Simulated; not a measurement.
# V_Ca in CaO (Fm-3m), charge +1, part 2 of 2

How does the lattice of CaO (Fm-3m) respond to V_Ca at charge +1, and which states lie at the filling edge? The model is a cell of 54 host atoms with 1 Ca taken out.

Plane-wave PAW DFT, r2SCAN; relaxation and single points of a defect supercell at fixed charge in a uniform background.

So far: Starting point; Relaxation, r2SCAN.

In doubt: warnings of the run leave room for a lower electronic state (step 2), so energies may not be the lowest and differences between runs may mislead.

**2. Relaxation, r2SCAN (continued)**

Level of this step: plane-wave PAW DFT, r2SCAN; relaxation of all atoms of a defect supercell at fixed charge in a uniform background; PAW set soft_1.

Step by step:

```csv
step,energy less that of the first step (eV),largest force component (eV/Å)
1,0.0000,1.0919
2,-0.7769,0.8094
3,-1.0349,0.5329
4,-1.0810,0.0550
5,-1.0810,0.0549
6,-1.0825,0.0269
7,-1.0825,0.0294
8,-1.0828,0.0130
9,-1.0829,0.0036
10,-1.0829,0.0013
```

Relaxation step 7 was tried and not accepted.

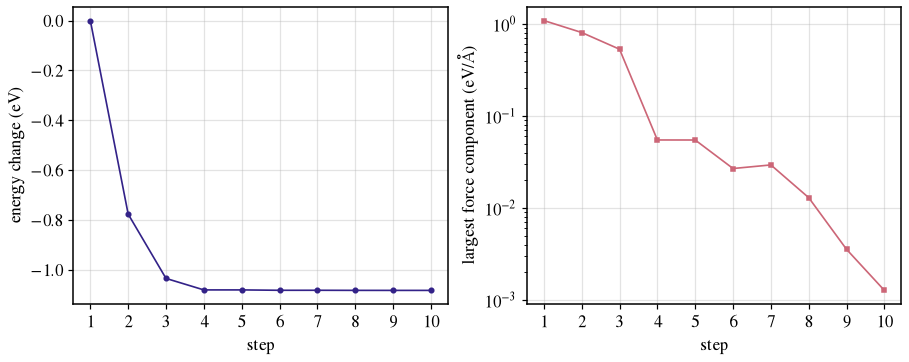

Energy and largest force along the relaxation.

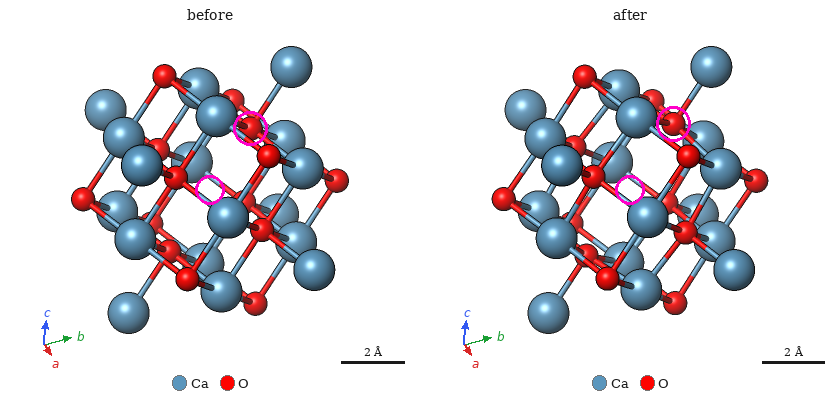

Before and after: the atoms that start within 5 Å of the centre. O34, which moves most, is ringed if it is among them. A ring with no atom in it marks the empty centre.

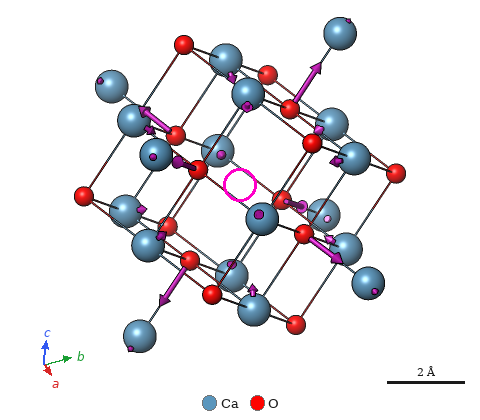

Displacements in the relaxation from the typed sites near the centre, exaggerated, the mean shift taken out; the longest in the cell stands for 0.18 Å. A ring marks the centre wherever it is empty.

The atoms that moved most (Å, from the sites as typed, ahead of the random displacement, the mean shift of all atoms taken out):

| atom | dx | dy | dz | length |
| --- | --- | --- | --- | --- |
| O34 | 0.179 | -0.002 | -0.002 | 0.179 |
| O44 | -0.175 | -0.001 | -0.001 | 0.175 |
| O50 | 0.000 | -0.004 | 0.170 | 0.170 |
| O46 | 0.000 | 0.170 | -0.004 | 0.170 |
| O32 | 0.002 | -0.167 | 0.001 | 0.167 |
| O28 | 0.002 | 0.001 | -0.167 | 0.167 |
| Ca52 | -0.037 | -0.042 | -0.002 | 0.056 |
| Ca39 | -0.037 | -0.002 | -0.042 | 0.056 |

The largest force component ends at 0.0013 eV/Å, within the tolerance of 0.02 eV/Å. The energy fell by 1.08 eV, counted from the randomly displaced start.

Neighbours of the ideal centre at the end:

```csv
atom,distance (Å)
O32,2.562
O28,2.566
O50,2.566
O44,2.567
O46,2.570
O34,2.582
Ca13,3.336
Ca39,3.338
Ca9,3.339
Ca37,3.340
Ca52,3.340
Ca49,3.345
Ca21,3.345
Ca47,3.345
Ca45,3.347
Ca35,3.347
```

**3. Single point on the relaxed structure**

The relaxed structure is kept and the sampling changed to a 2×2×2 shifted mesh. This run also reports how far each state near the gap is spread, and the spin density at the nuclei.

The sampling is now a 2×2×2 shifted mesh.

qp1_M1.point/input.yaml reads:

```yaml
crystal:
  checkpoint: "../qp1_M1.relax_smeared.run"
  host: checkpoint
total_charge: 1
basis:
  ecutwfc: 500
  xc_grid: 2
hamiltonian:
  xc: r2scan
  pseudopotentials: { kind: paw, paw: { folder: soft_1 } }
kpoints:
  mp_grid: { grid: [2, 2, 2], shift: [0.5, 0.5, 0.5] }
magnetization:
  spin_polarized: true
  initial_magnetization: 1
  spin_locking: { lock_magnetization: hard }
scf:
  occupations: { method: fermi_dirac, width: 0.01 }
  max_iter: 80
output:
  forces: true
  eigenvalues: true
  charged_corrections:
    epsilon: 3.85
    static_epsilon: 16.67
    defect_position: [0.666667, 0.666667, 0.333333]
  eigenstates: { localisation: true }
  populations: true
  efg: {}
checkpoint:
  read: "../qp1_M1.relax_smeared.run"
  write: "../qp1_M1.point.run"
  compress: false
  write_wavefunctions: false
  write_every: 100000
```

Started as:

```console
$ dft run input.yaml --threads 4 --pin off --max-ram 15073MiB --backend cpu --events-out ev --progress --plain --runs-dir out
```

Numbers of over 12 decimals in the logs are rounded to 6 here.

What it wrote:

```text
[...]
crystal.checkpoint: the structure is that of <dir>, a `relax` run, at its step 10: its result, under r2scan at a charge of 1 e; 53 atoms read, 0 with a starting moment; crystal.structure_sha256 for this input is
[...]
Crystal: 53 atoms, lattice volume = 744.345 Å³
Basis set: ecut = 500 eV, 18883 PW (Γ), exchange–correlation on 150×150×150 points (8 copies of the dense FFT grid, shifted against one another)
Bands: 264, of which v1, the nominal top of the filled ones, is band 211 counted from 1 (210 counted from 0)
Symmetry: 1 space group operations
[...]
k-points: 4 of 8 (time reversal used)
[...]
Stability of the state it starts from, as read at its close in the collinear treatment: not read, because the mixer in use, unlike msr1, does not test its closes by its own steps (another_mixer); its run was given moments
Starting moments: Σ|m| = 1 μB on 53 of 53 sites; this step starts from the density that it was given
[...]
SCF iter   1: F=—  HF=-62816.275297 eV  |F-HF|=—  |Δ(HF+E_count)|=         —  Δρ=3.88e-3 (↑2.13e-3 ↓3.88e-3)  dr2=1.52e-1  dr2_τ=2.08e-3  dr2_m=3.08e-2  M=1.000 μB ∫|m|=2.200 μB  β_m=1.20  ethr=3.59e-5  ⟨swp⟩=16.5  Hψ=18951  notcnv=0  defer=44
[...]
spin=Collinear: Kerker preconditioning applied to the charge; magnetization (m = ρ↑ − ρ↓) channel mixes plain (no charge-response kernel on spin).
SCF iter   2: F=—  HF=-62816.283242 eV  |F-HF|=—  |Δ(HF+E_count)|=   7.95e-3  Δρ=2.64e-3 (↑1.90e-3 ↓2.64e-3)  dr2=1.66e-1  dr2_τ=7.16e-4  dr2_m=6.39e-3  M=1.000 μB ∫|m|=2.260 μB  β_m=1.20  ethr=3.59e-5  ⟨swp⟩=2.8  Hψ=3379  notcnv=0  defer=279  κ⁻¹=1.0e0(r=1)
[...]
SCF iter  42: F=-62816.346182 eV  HF=-62816.346182 eV  |F-HF|=7.20e-10  |Δ(HF+E_count)|=  7.28e-12  Δρ=2.80e-7 (↑2.27e-7 ↓2.80e-7)  dr2=9.93e-10  dr2_τ=2.81e-11  dr2_m=2.00e-10  M=1.000 μB ∫|m|=2.448 μB  ethr=1.00e-12  ⟨swp⟩=1.0  Hψ=5736  notcnv=0
SCF 1 converged in 42 iterations: F = -62816.346182 eV  dr2 = 9.93e-10
[...]
SCF converged after 42 iterations
Stability not told: the SCF's own minimisation came to no verdict on its close, and a probe of this close did not settle it; the lowest value that the minimisation read is 4.7e-1 (residual 1.1e-1): no lower mode is shown, and none is ruled out
Magnetization: 1.0000 μB (211.0000 up, 210.0000 down)
Absolute magnetization: 2.4672 μB (∫|ρ↑−ρ↓|, with the PAW one-centre terms)
[...]
Per-site moments (μB) at R_I (Å): [(0.00286446, 0.928277), (-0.00982533, 0.989446), (0.000709403, 0.988837), [... 50 left out ...]
Free energy (F): -62816.346182 eV
[...]
Internal energy: -62816.341160 eV  (E = F + TS)
E sigma→0 (E₀):  -62816.343671 eV
Entropy (-TS):   -0.005022 eV (-0.095 meV/atom)
Fermi energy:    6.776307 (↑ 6.757164, ↓ 6.854995) eV
[...]
--- Forces (eV/Å), atoms counted from 1 ---
  atom   1  Ca     0.02049684    -0.09321792    -0.03518056
  atom   2  O      0.01370433     0.00020053    -0.00639383
  [... 6 atoms left out ...]
  atom   9  Ca    -0.02785156     0.02626548     0.01053882
  [... 3 atoms left out ...]
  atom  13  Ca    -0.02903521     0.01054547     0.02550576
  [... 14 atoms left out ...]
  atom  28  O     -0.02347876    -0.02302452     0.01822899
  [... 3 atoms left out ...]
  atom  32  O     -0.02395078     0.01739692    -0.02378836
  [... 1 atom left out ...]
  atom  34  O     -0.07295863     0.02391005     0.02356391
  [... 2 atoms left out ...]
  atom  37  Ca     0.00086022    -0.02735294     0.04053807
  [... 1 atom left out ...]
  atom  39  Ca     0.01299138     0.01127814     0.06387058
  [... 4 atoms left out ...]
  atom  44  O      0.05650203    -0.00533386    -0.00536457
  [... 1 atom left out ...]
  atom  46  O      0.00503082    -0.02611882     0.04078127
  [... 3 atoms left out ...]
  atom  50  O      0.00433746     0.04086636    -0.02650974
  [... 3 atoms left out ...]
  max |Σ_I F_I| component: 3.89e-2 eV/Å
--- PAW observables at the nuclei: V_zz in 10²¹ V/m², potentials from the cell's mean, atoms counted from 1 ---
  [... 16 lines on atoms farther from the defect left out ...]
  atom   9  Ca V_zz =    +0.810008   η = 0.8416   by run symmetry: allowed
            electrostatic potential = -2216.261690 V   contact ρ = 41613.813014 e/Å³   contact ρ_s (e/Å³): all electrons -0.029616, valence -0.031583
  [... 6 lines on atoms farther from the defect left out ...]
  atom  13  Ca V_zz =    +0.810928   η = 0.8395   by run symmetry: allowed
[...]
atom  28  O  V_zz =    +6.036210   η = 0.1033   by run symmetry: allowed
[...]
atom  32  O  V_zz =    +6.055966   η = 0.1031   by run symmetry: allowed
[...]
atom  34  O  V_zz =    +4.557730   η = 0.1328   by run symmetry: allowed
[...]
atom  37  Ca V_zz =    +0.782465   η = 0.9396   by run symmetry: allowed
[...]
atom  39  Ca V_zz =    +0.796965   η = 0.8822   by run symmetry: allowed
[...]
atom  44  O  V_zz =    +5.848213   η = 0.0960   by run symmetry: allowed
[...]
atom  46  O  V_zz =    +5.243050   η = 0.1215   by run symmetry: allowed
[...]
atom  50  O  V_zz =    +5.234904   η = 0.1215   by run symmetry: allowed
[...]
--- Charged-cell corrections in eV (Makov–Payne, q = +1.000 e, ε = 3.850 of the electrons, 16.670 with the ions) ---
[...]
E_corr1          = +0.595995  (monopole, q²α_M/2εL)
  F Makov-Payne    = n/a  (the rows are of the electrons' constant alone; dft place-levels tells what screens the charge)
[...]
--- Band table (eV; the first three rows and the last of 8) ---
[...]
[... further k-points left out ...]
--- Löwdin populations: 53 sites ---
  site symbol       q [e]    m [muB]
     0     Ca      8.3258    -0.0007
     1      O      7.3166    -0.0110
  [... 6 atoms left out ...]
     8     Ca      8.3225    -0.0020
  [... 3 atoms left out ...]
    12     Ca      8.3225    -0.0020
  [... 14 atoms left out ...]
    27      O      7.2092     0.2590
  [... 3 atoms left out ...]
    31      O      7.2087     0.2598
  [... 1 atom left out ...]
    33      O      7.2391     0.2053
  [... 2 atoms left out ...]
    36     Ca      8.3222    -0.0019
  [... 1 atom left out ...]
    38     Ca      8.3227    -0.0018
  [... 4 atoms left out ...]
    43      O      7.2150     0.2523
  [... 1 atom left out ...]
    45      O      7.2241     0.2299
  [... 3 atoms left out ...]
    49      O      7.2243     0.2296
  [... 3 atoms left out ...]
  spilling = 0.017493 (of n_electrons = 421.000000)
```

The job ended after 45 min (4 threads of Arm Neoverse V1, shared host; peak memory 7.4 GiB).

Under r2SCAN at a 2×2×2 shifted mesh the largest force component on this structure is 0.10 eV/Å.

States next to the filling edge at the first k-point, on the run's own zero (eigenstates.tsv). The participation number counts the atoms that a state is spread over, of 53; bands count from 0.

| spin | band | energy (eV) | occupation | participation | largest share on | share |
| --- | --- | --- | --- | --- | --- | --- |
| down | 204 | 6.588 | 1.00 | 20.5 | O12 | 0.07 |
| down | 205 | 6.624 | 1.00 | 19.9 | O34 | 0.13 |
| down | 206 | 6.631 | 1.00 | 18.5 | O46 | 0.10 |
| down | 207 | 6.771 | 1.00 | 14.7 | O34 | 0.18 |
| down | 208 | 6.785 | 1.00 | 13.7 | O50 | 0.13 |
| down | 209 | 6.789 | 1.00 | 21.4 | O46 | 0.08 |
| down | 210 | 6.979 | 0.00 | 11.0 | O44 | 0.20 |
| down | 211 | 6.993 | 0.00 | 10.1 | O32 | 0.16 |
| down | 212 | 11.848 | 0.00 | 42.5 | Ca5 | 0.04 |
| down | 213 | 11.892 | 0.00 | 42.7 | Ca5 | 0.03 |
| down | 214 | 11.899 | 0.00 | 42.9 | Ca37 | 0.03 |
| up | 204 | 6.511 | 1.00 | 22.4 | O18 | 0.07 |
| up | 205 | 6.527 | 1.00 | 24.6 | O36 | 0.06 |
| up | 206 | 6.556 | 1.00 | 22.7 | O4 | 0.07 |
| up | 207 | 6.559 | 1.00 | 22.1 | O42 | 0.09 |
| up | 208 | 6.570 | 1.00 | 24.6 | O2 | 0.06 |
| up | 209 | 6.683 | 1.00 | 26.7 | O20 | 0.05 |
| up | 210 | 6.845 | 0.00 | 26.3 | O42 | 0.05 |
| up | 211 | 6.846 | 0.00 | 26.2 | O51 | 0.05 |
| up | 212 | 11.847 | 0.00 | 42.6 | Ca5 | 0.04 |
| up | 213 | 11.891 | 0.00 | 42.8 | Ca5 | 0.03 |
| up | 214 | 11.899 | 0.00 | 42.9 | Ca37 | 0.03 |

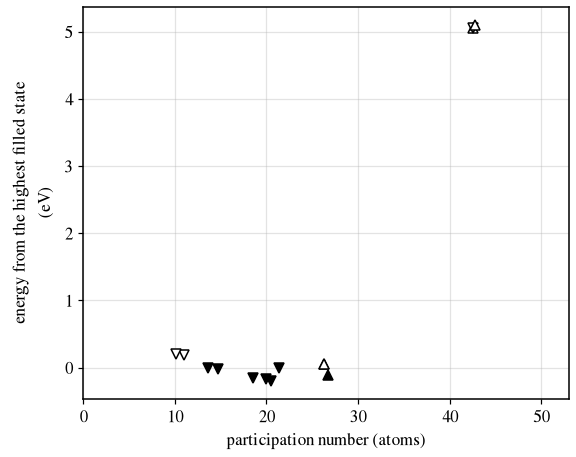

States next to the filling edge at the first k-point: energy against spread. Filled marks are occupied, open marks empty; triangles up and down are the spins.

Valence electrons by atom (Löwdin), nearest atoms first, with the excess over far atoms of the same element, which can also hold differences between inequivalent host sites (the log counts sites from 0):

| atom | distance from the centre (Å) | electrons | excess |
| --- | --- | --- | --- |
| O32 | 2.56 | 7.209 | -0.108 |
| O28 | 2.57 | 7.209 | -0.108 |
| O50 | 2.57 | 7.224 | -0.093 |
| O44 | 2.57 | 7.215 | -0.102 |
| O46 | 2.57 | 7.224 | -0.093 |
| O34 | 2.58 | 7.239 | -0.078 |
| Ca13 | 3.34 | 8.322 | -0.007 |
| Ca39 | 3.34 | 8.323 | -0.006 |

The largest moments in the atoms' spheres: O32 0.23, O28 0.23, O44 0.23, O46 0.21, O50 0.21, O34 0.19 μB.

From the caveats of place-levels on the r2SCAN run of this state at a 2×2×2 shifted mesh, each cut to its opening words:

- charge +1 (1 μB): it parts from the run at its places by a charge that spreads by about 2 Å along one vector (1.4 Å or more is wide), by the spins about the atoms, where the [...]
- charge +1 (1 μB): its alignment with the host at atomic sites is doubtful: the cell is too small to show whether the defect's potential has decayed: take a larger one
- charge +1 (1 μB): its moments are held at its close (magnetization.spin_locking), by a field of 0.016 eV a Bohr magneton, and its energy and levels are of the state that this [...]
- charge +1 (1 μB): flagged: stability check not made

**4. Outcome**

| Item | Value |
| --- | --- |
| charge | +1 |
| total moment | 1.00 μB, locked in the input |
| energy over the lowest state of this charge, uncorrected | 0.04 eV |
| energy gained in the first finished relaxation of this state as set up | 1.08 eV, from the randomly displaced start |
| largest displacement from the ideal sites | 0.18 Å |
| atoms nearest to the centre | O 2.56, O 2.57, O 2.57, O 2.57, O 2.57, O 2.58 Å |
| states at the filling edge | filled in part |
| largest moment in an atom's sphere | 0.23 μB on O32; 2 others come within a tenth of that |

In words: At charge +1 the cell relaxes by 1.08 eV from its start (a figure that depends in part on that start) in its first finished relaxation; after the last one (r2SCAN) atoms stand up to 0.18 Å from the ideal sites. place-levels (r2SCAN) holds charge +1 at 3 μB (lowest) and 1 μB (0.02 eV over the lowest), and puts (+1/0) at 0.00 eV (with band filling) above the valence top, with a gap of 4.20 eV. Another run of this charge, with another spin or start, lies 0.04 eV lower under r2SCAN at a 2×2×2 shifted mesh, a margin that sampling or further relaxation can turn. The energy fell by 1.083 eV from the randomly displaced start; against the sites as typed, O34 ends farthest off, by 0.18 Å, once the mean shift is taken out. Under r2SCAN at a 2×2×2 shifted mesh, some levels at the filling edge are filled in part, under a smearing of 0.01 eV. Fixed occupations did not converge here, and a width of 0.01 eV did. Keep in mind: r2SCAN makes the gap too small and tends to spread out bound carriers.

[Logs are printed without paths, hosts, clocks, repeated set-up lines and the standing remarks that a program may print on its own settings, such as how far it seeks lower states.]

[Hosts, paths, dates, database ids (printed as entryN), source tags and the programs' standing remarks are cut or masked in the printed files.]

[A defect's name tells the site on which it was built; relaxed atoms can leave that site.]

[For some hosts the program warned that the k-mesh of the response run may be too coarse for force constants and the static dielectric constant; such warnings are not shown here.]
